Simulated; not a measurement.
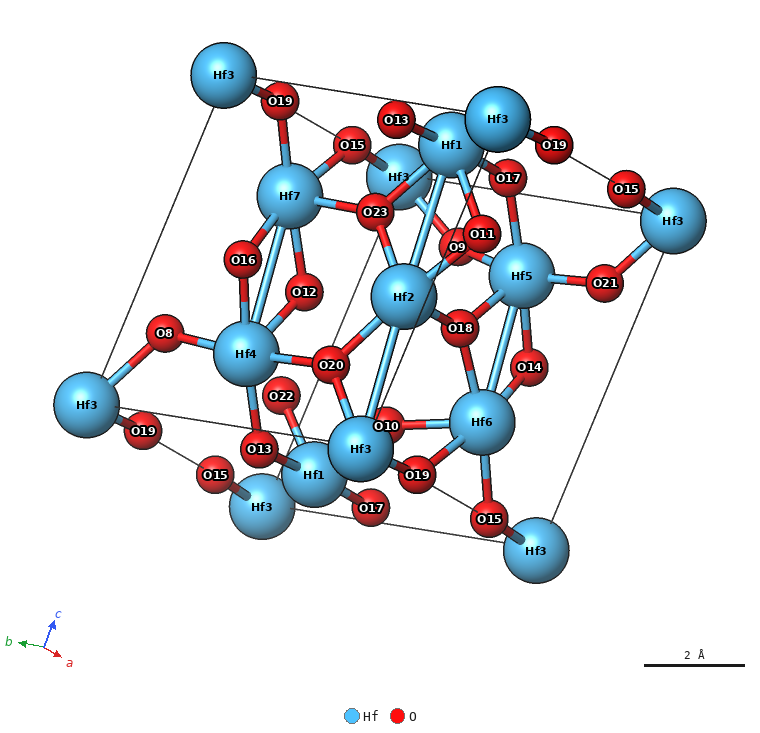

Fig. 1: The structure as given in the input (ball-and-stick view of the cell of the calculation, seen at an oblique angle; atoms are numbered from 1 in the order of the input). An atom can appear more than once, as a periodic image.

Geometry relaxation of Hf$_{7}$O$_{16}$ (part 1 of 3)

System: Hf$_{7}$O$_{16}$ (defect cell, 23 atoms in the cell).
Method: DFT PBEsol, scalar-relativistic, plane waves, PAW, spin-polarised.

The structure derives from a Materials Project entry. It belongs to a series of runs on one base structure; here: Hf vacancy (site a), charge +0, atoms relaxed at the host's cell, started again with a moment of 2 μB. Figures and captions count atoms from 1; the log counts them from 0 in places.

**Input**
```yaml
crystal:
  lattice:
    - [-4.8301248136, -4.8301248136, 0.0]
    - [-4.8301248136, 4.8301248136, 0.0]
    - [4.8301248136, 0.0, -6.4194328958]
  atoms:
    - { symbol: Hf, position: [0.5087047407, 0.5123163012, 0.0045257871] }
    - { symbol: Hf, position: [0.2500711768, 0.2666761172, 0.4976629305] }
    - { symbol: Hf, position: [-0.0082753522, 0.0053556579, -0.0094402806] }
    - { symbol: Hf, position: [0.1268179519, 0.6325278374, 0.2373867307] }
    - { symbol: Hf, position: [0.8633295232, 0.3495647862, 0.7389242902] }
    - { symbol: Hf, position: [0.6364246208, 0.1078517022, 0.256274877] }
    - { symbol: Hf, position: [0.3752444965, 0.8930171459, 0.7578601766] }
    - { symbol: O, position: [0.1283799932, 0.9405542467, 0.2584976698] }
    - { symbol: O, position: [0.9544353802, 0.6775885502, 0.8109621862], spin: 0.333 }
    - { symbol: O, position: [0.5458264592, 0.3641371156, 0.1840920138], spin: 0.333 }
    - { symbol: O, position: [0.3727752428, 0.1799850512, 0.737038466] }
    - { symbol: O, position: [0.425380949, 0.7444034809, 0.5018024555], spin: 0.333 }
    - { symbol: O, position: [0.1905861267, 0.4997893325, -0.0150535111] }
    - { symbol: O, position: [0.9464615097, 0.2559203577, 0.4989004666] }
    - { symbol: O, position: [0.6965468148, -0.008500525, -0.001919797] }
    - { symbol: O, position: [0.0762776712, 0.7408360345, 0.4933626842], spin: 0.333 }
    - { symbol: O, position: [0.8044766034, 0.4926489715, -0.0019352009] }
    - { symbol: O, position: [0.5536260443, 0.2557121554, 0.4962038367] }
    - { symbol: O, position: [0.3095138586, 0.0125110059, 0.0092751085] }
    - { symbol: O, position: [0.1234992841, 0.3253122218, 0.2436744624] }
    - { symbol: O, position: [0.8889965765, 0.0749044932, 0.7602379841], spin: 0.333 }
    - { symbol: O, position: [0.6083832795, 0.8121165369, 0.2350815014], spin: 0.333 }
    - { symbol: O, position: [0.3769539271, 0.5794146069, 0.7515568739] }
  host:
    lattice:
      - [4.8301248136, 0.0, 0.0]
      - [0.0, 4.8301248136, 0.0]
      - [0.0, 0.0, 3.2097164479]
    atoms:
      - { symbol: Hf, position: [0.0, 0.0, 0.0] }
      - { symbol: Hf, position: [0.5, 0.5, 0.5] }
      - { symbol: O, position: [0.194969903, 0.805030097, 0.5] }
      - { symbol: O, position: [0.305030097, 0.305030097, 0.0] }
      - { symbol: O, position: [0.694969903, 0.694969903, 0.0] }
      - { symbol: O, position: [0.805030097, 0.194969903, 0.5] }
basis:
  ecutwfc: 420
  xc_grid: 2
kpoints:
  mp_grid: { grid: [2, 2, 2], shift: [0.0, 0.0, 0.0] }
hamiltonian:
  xc: pbesol
scf:
  occupations: { method: gaussian, width: 0.01 }
output:
  forces: true
  stress: false
  eigenvalues: true
  populations: true
  charged_corrections:
    defect_position: [0.75, 0.75, 0.5]
    epsilon: [[27.3137, 0.0, 0.0], [0.0, 27.3137, 0.0], [0.0, 0.0, 31.2391]]
  write_density: true
  write_potential: true
  elf: true
  volumetric_format: npy
magnetization:
  spin_polarized: true
relax:
  adjacent_minimum: "off"
  f_tol: 0.025
  max_steps: 45
```

Machine: 4 threads of Arm Neoverse N1, 24 GiB of memory available, shared host.

Launched with:
```bash
dft run input.yaml --threads 4 --pin off --max-ram 10240MiB --backend cpu --events-out ev --progress --plain --runs-dir out
```

**Log**
```
Engine: dft, aarch64-unknown-linux-gnu
Pseudopotentials: kind: paw
Pseudopotential: Hf, paw, valence charge 26, recommended cutoff 420 eV (normal), Hf.paw
Pseudopotential: O, paw, valence charge 6, recommended cutoff 420 eV (normal), O.paw
Functional definition: PBEsol
  exchange = pbesol_x
  correlation = pbesol_c
Crystal: 23 atoms, lattice volume = 299.532 Å³
Basis set: ecut = 420 eV, 5841 PW (Γ), exchange–correlation on 96×96×108 points (8 copies of the dense FFT grid, shifted against one another)
Bands: 168, of which v1, the nominal top of the filled ones, is band 139 counted from 1 (138 counted from 0)
Symmetry: 1 space group operations
Space group: P1 (ITA 1), of the structure as read, at distance tolerance 6.7e-5 Å
Magnetic group: BNS 1.1 (UNI 1), of the structure as read, at distance tolerance 6.7e-5 Å
k-points: 8
Non-local potential: Hf, projectors of the file, l = 0: 3, l = 1: 2, l = 2: 2, l = 3: 3
Non-local potential: O, projectors of the file, l = 0: 2, l = 1: 2, l = 2: 1
PAW form: soft (Blöchl's): semilocal exchange-correlation on the pseudo side does not see the compensation charge
PAW frozen core: Hf, regenerated for the run's functional, and the local potential with it (the file was generated under x = pbe(κ = 0.804, μ = 0.2195149727645171), c = pbe(β = 0.06672455060314922))
PAW frozen core: O, regenerated for the run's functional, and the local potential with it (the file was generated under x = pbe(κ = 0.804, μ = 0.2195149727645171), c = pbe(β = 0.06672455060314922))
PAW one-centre angular grid: Hf, 590 points (default); XC on 64 Gauss nodes
PAW one-centre angular grid: O, 110 points (default); XC on 64 Gauss nodes
Initial density: superposition of atomic densities (chi_scale 0.1, normalization cell, long waves kept (reshape's long-wave potential 0.16 eV rms))
Starting moments: Σ|m| = 1.998 μB on 6 of 23 sites
Initial wavefunctions: pseudopotential atomic-orbital guess
Functional: x = pbesol(κ = 0.804, μ = 0.12345679012345678), c = pbesol(β = 0.046)
SCF iter   1: F=—  HF=-118197.068258 eV  |F-HF|=—  |Δ(HF+E_count)|=         —  Δρ=6.54e-2 (↑5.75e-2 ↓6.54e-2)  dr2=5.56e1  dr2_m=3.16e-1  M=2.170 μB ∫|m|=2.395 μB  β_m=0.30  ethr=3.10e-3  ⟨swp⟩=6.0  Hψ=8344  notcnv=0  defer=227
Mixer restart at iter 1: flushing history
preconditioner: auto → Kerker (q_TF=auto, 2.695 Å⁻¹)  [metal: Δε(μ)=0.002 eV  Ē_g=18.277 eV  σ=0.010 eV  W_gap=0.12  n_scr=104 (ndim 8)  ℏωp=34.9 eV  f_vac=0.058  D(μ)=57.21/eV (n_scr^D=1040)]
spin=Collinear: Kerker preconditioning applied to the charge; magnetization (m = ρ↑ − ρ↓) channel mixes plain (no charge-response kernel on spin).
SCF iter   2: F=—  HF=-118187.261101 eV  |F-HF|=—  |Δ(HF+E_count)|=    9.81e0  Δρ=4.38e-2 (↑3.17e-2 ↓4.38e-2)  dr2=2.40e1  dr2_m=5.27e-1  M=3.016 μB ∫|m|=3.148 μB  β_m=0.49  ethr=3.10e-3  ⟨swp⟩=2.3  Hψ=4792  notcnv=0  defer=365
SCF iter   3: F=—  HF=-118184.224304 eV  |F-HF|=—  |Δ(HF+E_count)|=    3.04e0  Δρ=1.94e-2 (↑1.94e-2 ↓1.90e-2)  dr2=5.42e0  dr2_m=3.05e-1  M=3.750 μB ∫|m|=3.942 μB  β_m=0.60  ethr=3.10e-3  ⟨swp⟩=2.6  Hψ=4704  notcnv=0  defer=362
SCF iter   4: F=—  HF=-118185.604213 eV  |F-HF|=—  |Δ(HF+E_count)|=    1.38e0  Δρ=9.17e-3 (↑9.17e-3 ↓7.37e-3)  dr2=1.35e0  dr2_m=2.67e-2  M=4.000 μB ∫|m|=4.278 μB  β_m=0.64  ethr=1.95e-3  ⟨swp⟩=2.5  Hψ=5538  notcnv=0  defer=359
SCF iter   5: F=—  HF=-118185.446398 eV  |F-HF|=—  |Δ(HF+E_count)|=   1.58e-1  Δρ=6.40e-3 (↑4.46e-3 ↓6.40e-3)  dr2=4.07e-1  dr2_m=3.00e-2  M=3.999 μB ∫|m|=4.352 μB  β_m=0.82  ethr=4.85e-4  ⟨swp⟩=2.2  Hψ=4358  notcnv=0  defer=359
SCF iter   6: F=—  HF=-118185.472139 eV  |F-HF|=—  |Δ(HF+E_count)|=   2.57e-2  Δρ=3.01e-3 (↑2.35e-3 ↓3.01e-3)  dr2=1.14e-1  dr2_m=4.93e-3  M=3.997 μB ∫|m|=4.389 μB  β_m=0.85  ethr=1.46e-4  ⟨swp⟩=2.1  Hψ=4017  notcnv=0  defer=359
preconditioner: auto → Resta (q_TF=auto, 2.695 Å⁻¹)  ε∞=5.1  [insulator: Δε(μ)=0.033 eV  Ē_g=17.306 eV  σ=0.010 eV  W_gap=0.98  n_scr=104 (ndim 8)  ℏωp=34.9 eV  f_vac=0.124  D(μ)=1.41/eV (n_scr^D=0)  ε∞_Penn≈5.1]
spin=Collinear: Resta preconditioning applied to the charge; magnetization (m = ρ↑ − ρ↓) channel mixes plain (no charge-response kernel on spin).
SCF iter   7: F=—  HF=-118185.469888 eV  |F-HF|=—  |Δ(HF+E_count)|=         —  Δρ=1.70e-3 (↑1.70e-3 ↓1.47e-3)  dr2=3.67e-2  dr2_m=1.00e-3  M=3.993 μB ∫|m|=4.389 μB  β_m=0.85  ethr=4.11e-5  ⟨swp⟩=2.8  Hψ=4625  notcnv=0  defer=359
Mixer restart at iter 7: flushing history
SCF iter   8: F=—  HF=-118185.476519 eV  |F-HF|=—  |Δ(HF+E_count)|=   6.63e-3  Δρ=8.84e-4 (↑8.83e-4 ↓8.84e-4)  dr2=1.17e-2  dr2_m=9.51e-5  M=3.999 μB ∫|m|=4.390 μB  β_m=0.81  ethr=1.32e-5  ⟨swp⟩=2.8  Hψ=5341  notcnv=0  defer=362
SCF iter   9: F=—  HF=-118185.478189 eV  |F-HF|=—  |Δ(HF+E_count)|=   1.67e-3  Δρ=3.94e-4 (↑3.71e-4 ↓3.94e-4)  dr2=4.02e-3  dr2_m=4.51e-5  M=3.999 μB ∫|m|=4.389 μB  β_m=0.81  ethr=4.20e-6  ⟨swp⟩=2.7  Hψ=5005  notcnv=0  defer=362
SCF iter  10: F=—  HF=-118185.479671 eV  |F-HF|=—  |Δ(HF+E_count)|=   1.48e-3  Δρ=3.48e-4 (↑3.48e-4 ↓2.97e-4)  dr2=1.32e-3  dr2_m=3.67e-5  M=3.999 μB ∫|m|=4.389 μB  β_m=0.69  ethr=1.44e-6  ⟨swp⟩=3.0  Hψ=5036  notcnv=0  defer=362
SCF iter  11: F=—  HF=-118185.480148 eV  |F-HF|=—  |Δ(HF+E_count)|=   4.77e-4  Δρ=1.51e-4 (↑1.04e-4 ↓1.51e-4)  dr2=1.62e-4  dr2_m=1.94e-5  M=3.999 μB ∫|m|=4.388 μB  β_m=0.85  ethr=4.76e-7  ⟨swp⟩=2.1  Hψ=4942  notcnv=0  defer=362
SCF iter  12: F=—  HF=-118185.480403 eV  |F-HF|=—  |Δ(HF+E_count)|=   2.55e-4  Δρ=4.46e-5 (↑4.00e-5 ↓4.46e-5)  dr2=2.01e-5  dr2_m=8.06e-7  M=3.999 μB ∫|m|=4.388 μB  β_m=0.92  ethr=5.84e-8  ⟨swp⟩=2.1  Hψ=4421  notcnv=0  defer=362
SCF iter  13: F=—  HF=-118185.480439 eV  |F-HF|=—  |Δ(HF+E_count)|=   3.63e-5  Δρ=2.02e-5 (↑1.26e-5 ↓2.02e-5)  dr2=2.98e-6  dr2_m=1.56e-7  M=3.999 μB ∫|m|=4.388 μB  β_m=0.95  ethr=7.24e-9  ⟨swp⟩=2.3  Hψ=4423  notcnv=0  defer=362
SCF iter  14: F=-118185.480442 eV  HF=-118185.480443 eV  |F-HF|=9.24e-7  |Δ(HF+E_count)|=   3.93e-6  Δρ=1.19e-5 (↑9.84e-6 ↓1.19e-5)  dr2=1.29e-6  dr2_m=2.92e-8  M=3.999 μB ∫|m|=4.388 μB  ethr=1.07e-9  ⟨swp⟩=16.0  Hψ=25489  notcnv=0
SCF 1 converged in 14 iterations: F = -118185.480442 eV  dr2 = 1.29e-6
  greatest PAW one-centre occupation: 0.999 electrons in one spin orbital (limit 2), on the Hf atom at site 3 (counted from 0), in its partial waves of l = 3
relax step   1: F+E_penalty+E_count = -118185.48044213 eV  Δ(F+E_penalty+E_count) = +0.000e0 eV  max|allowed force component| = 2.069e-2 eV/Å  Δτ_max = 0.0000 Å  (14 SCF iters, dr2 threshold 1.56e-5 eV, accepted)
Initial density: handed on by an earlier stage of this run
Starting moments: Σ|m| = 1.998 μB on 6 of 23 sites; this step starts from the density that it was given
Initial wavefunctions: those handed on with the density
iter 1 solved again at ethr=3.36e-10 eV; its pass at ethr=3.10e-3 eV (dr2=9.33e-7 eV) is discarded
SCF iter   1: F=—  HF=-118185.480443 eV  |F-HF|=—  |Δ(HF+E_count)|=         —  Δρ=9.75e-6 (↑9.52e-6 ↓9.75e-6)  dr2=9.33e-7  dr2_m=4.51e-8  M=3.999 μB ∫|m|=4.388 μB  β_m=0.65  ethr=3.36e-10  ⟨swp⟩=1.0  Hψ=6336  notcnv=0
preconditioner: auto → Resta (q_TF=auto, 2.695 Å⁻¹)  ε∞=5.1  [insulator: Δε(μ)=0.037 eV  Ē_g=17.273 eV  σ=0.010 eV  W_gap=0.99  n_scr=104 (ndim 8)  ℏωp=34.9 eV  f_vac=0.134  D(μ)=0.66/eV (n_scr^D=0)  ε∞_Penn≈5.1]
spin=Collinear: Resta preconditioning applied to the charge; magnetization (m = ρ↑ − ρ↓) channel mixes plain (no charge-response kernel on spin).
SCF iter   2: F=—  HF=-118185.480443 eV  |F-HF|=—  |Δ(HF+E_count)|=   3.43e-7  Δρ=5.91e-6 (↑5.39e-6 ↓5.91e-6)  dr2=4.36e-7  dr2_m=3.81e-9  M=3.999 μB ∫|m|=4.388 μB  β_m=0.37  ethr=3.36e-10  ⟨swp⟩=2.6  Hψ=4956  notcnv=0
SCF iter   3: F=—  HF=-118185.480443 eV  |F-HF|=—  |Δ(HF+E_count)|=   2.05e-7  Δρ=3.56e-6 (↑3.17e-6 ↓3.56e-6)  dr2=1.91e-7  dr2_m=4.14e-9  M=3.999 μB ∫|m|=4.388 μB  β_m=0.68  ethr=1.57e-10  ⟨swp⟩=2.0  Hψ=4895  notcnv=0
SCF iter   4: F=-118185.480444 eV  HF=-118185.480444 eV  |F-HF|=1.67e-8  |Δ(HF+E_count)|=   4.61e-7  Δρ=3.42e-6 (↑1.32e-6 ↓3.42e-6)  dr2=7.28e-8  dr2_m=5.15e-9  M=3.999 μB ∫|m|=4.388 μB  ethr=3.60e-11  ⟨swp⟩=10.4  Hψ=17942  notcnv=0
SCF 2 converged in 4 iterations: F = -118185.480444 eV  dr2 = 7.28e-8
relax step   2: F+E_penalty+E_count = -118185.48044356 eV  Δ(F+E_penalty+E_count) = -1.427e-6 eV  max|allowed force component| = 2.082e-2 eV/Å  Δτ_max = 0.0000 Å  (4 SCF iters, accepted)
```

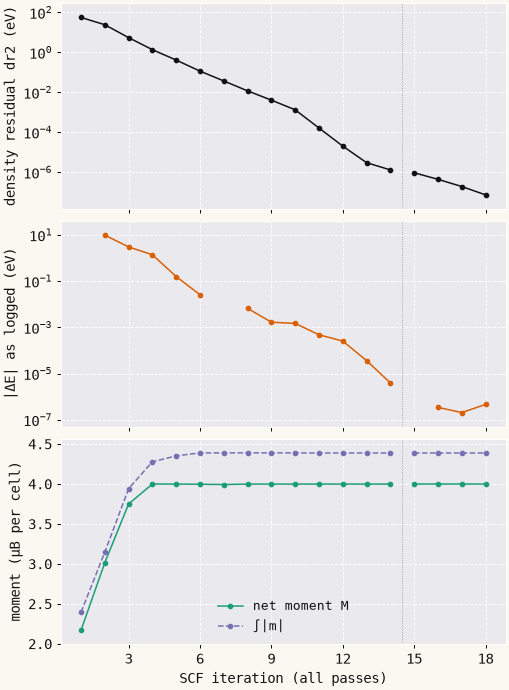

Fig. 2: Convergence of the self-consistent field: density residual dr2, size of the energy change and magnetic moment against the SCF iteration. The dotted lines part the SCF passes of the relaxation: geometry steps, rejected trials and re-solves on a re-selected basis. The passes take 14 and 4 iterations. The net moment goes from 2.2 to 4.0 μB per cell.

```
SCF converged after 4 iterations
Magnetization: 3.9992 μB (140.9996 up, 137.0004 down)
Absolute magnetization: 4.4135 μB (∫|ρ↑−ρ↓|, with the PAW one-centre terms)
Spin contamination: 0.0220 ħ² per cell (⟨S²⟩ above its minimum at these occupations)
Per-site moments (μB) at R_I (Å): [(-0.006026114305277476, 0.8031126226574112), (-0.002128343869695169, 0.8520158328933111), (-0.005993709826031491, 0.8025447915429443), (-0.009136275966072359, 0.8404330193797287), (-0.003966304300282626, 0.807030519628461), (-0.003926737206282139, 0.8068955993162713), (-0.00907844979583772, 0.8400391939134063), (0.07573811540096935, 0.8404330193797287), (0.5646315332317979, 0.835267487751899), (0.5657491438300092, 0.8352825480197104), (0.07360796998406836, 0.8400391939134063), (0.6115887643537345, 0.844540616170086), (0.32049242677692674, 0.8566011281695187), (0.03418987797528447, 0.8374008124001638), (0.07014604796527041, 0.8440190514960085), (0.6153376741669968, 0.8452124387995182), (0.07132224949035675, 0.843949368414841), (0.034579599711810266, 0.837106141540769), (0.32155480882471527, 0.8570313621891267), (0.08044098915020768, 0.8520158328933111), (0.1126160152496994, 0.8025447915429443), (0.11316788440215354, 0.8031126226574112), (0.08089004015141629, 0.8520963985703633)]
```

The PBEsol relaxation behind this (23 atoms in its input) took 83 s (wall time) on 4 threads of Arm Neoverse N1. The machine was shared, and the program was a development build.
